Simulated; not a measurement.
**Single-point calculation, with input and output: C$_{2}$H$_{4}$BS (charge +1)**

System: C$_{2}$H$_{4}$BS, charge +1.
Method: RKS PBE0-D4/def2-TZVPP.

The geometry comes from this level: PBE0-D4/def2-TZVP.

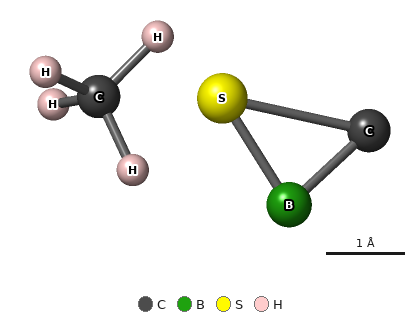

The structure as given in the input (ball-and-stick view, seen at a tilt). Bond lengths as drawn: B–C 1.48 Å, B–S 1.63 Å, C–H 1.09 Å and C–S 2.01 Å.

Input file
```yaml
crystal:
  periodic: [false, false, false]
  atoms:
    - {symbol: C, position_ang: [0.370898, 1.486790, -2.113186]}
    - {symbol: B, position_ang: [0.605912, 0.086424, -1.679905]}
    - {symbol: S, position_ang: [-0.765100, 0.407649, -0.859132]}
    - {symbol: C, position_ang: [-0.430743, -0.676227, 1.948199]}
    - {symbol: H, position_ang: [-0.643974, -0.936534, 2.986651]}
    - {symbol: H, position_ang: [-1.170977, -1.195050, 1.330707]}
    - {symbol: H, position_ang: [0.578506, -1.004072, 1.699861]}
    - {symbol: H, position_ang: [-0.517561, 0.412109, 1.870256]}
basis:
  gaussian: {orbitals: def2-TZVPP}
total_charge: 1
hamiltonian: {xc: pbe0, dispersion: d4}
output: {orbitals: {seedname: orbitals}}
```

Launch command:
```bash
dft run in.yaml --threads 2 --pin off --events-out ev --progress --plain --max-ram 4352MiB
```

The program's output
```
Functional definition: PBE0
  name "PBE0"
  cite "Adamo & Barone, J. Chem. Phys. 110, 6158 (1999) doi:10.1063/1.478522"
  cite "Perdew, Burke & Ernzerhof, Phys. Rev. Lett. 77, 3865 (1996) doi:10.1103/PhysRevLett.77.3865"
  parent pbe
  parameter a = 0.25
  parameter kappa = 0.804
  parameter beta = 0.06672455060314922
  exchange = (1 - a)*pbe_x(kappa = kappa, mu = beta*pi^2/3) + a*exact_x
  correlation = pbe_c(beta = beta)
1080 factors; their error is unknown
mean field evaluation 1: about -13619.0956 eV, gradient 6.8e1 eV
mean field evaluation 2: about -13603.6157 eV, gradient 9.0e1 eV
mean field evaluation 4: about -13629.6967 eV, gradient 6.8e0 eV
mean field evaluation 8: about -13629.8609 eV, gradient 1.0e-1 eV
mean field evaluation 16: about -13629.8622 eV, gradient 8.6e-4 eV
mean field -13629.86223321 eV, -500.8881984179 hartree, gradient 1.1e-5 eV, S^2 0.000000; 0 other end points of the search recorded, 0 dependent functions left out
reference -13629.86226510 eV, -500.8881995898 hartree; 18, 18 occupied and 173, 173 virtual orbitals, 1080 factors
Total energy: -13629.96413002 eV, -500.8919430568 hartree
```

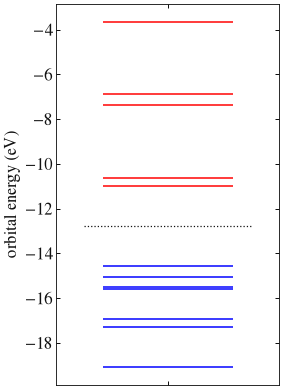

Orbital energies near the frontier; the dotted line parts filled from empty levels, and levels within 0.02 eV of each other stand side by side. Highest filled −14.58 eV, lowest empty −10.99 eV, 3.59 eV apart.

Results in brief

| quantity | value |
| --- | --- |
| outcome | converged |
| total energy | −13629.9641 eV |
| mean-field energy | −13629.8623 eV |
| dispersion energy | −0.1019 eV |
| SCF solution under orbital rotations | stable |
| HOMO | −14.58 eV |
| LUMO | −10.99 eV |
| hardware | 2 threads of Arm Neoverse V1, 23 GiB of memory available, shared host |
| wall time | 2.8 s (CPU time 5.2 s) |
| peak memory | 0.33 GiB |
